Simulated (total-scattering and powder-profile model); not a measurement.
# Reading crystallite size from peak widths: CdP₂

CdP₂, orthorhombic, space group Pna2₁ (No. 33), with a = 9.900 Å, b = 5.408 Å and c = 5.171 Å. The lines were simulated for X-rays of 0.4592 Å with everything equal but the crystallites: large ones, ones of 100 nm and 5 nm, and ones with a microstrain of 0.1 %. The left panel shows the shape that the simulation gives one line, without its neighbours; the right one shows the widths of all lines.

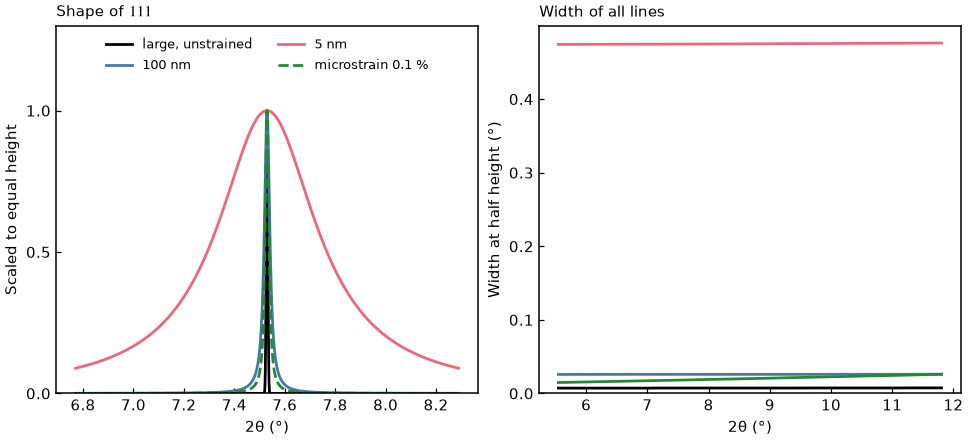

(111) at 7.5° is 0.007° wide for large, unstrained crystallites, which is the instrument's share, and 0.475° for crystallites of 5 nm. Scherrer's formula D = 0.9λ/(β cos θ), with the difference of 0.468° as β, gives 5.1 nm, close to the 5 nm put in. Microstrain, a spread of the lattice constants, broadens lines by 4ε tan θ and so acts most at high angles, while the size broadens them by 1/cos θ, nearly evenly at low angles. That difference tells the two apart.
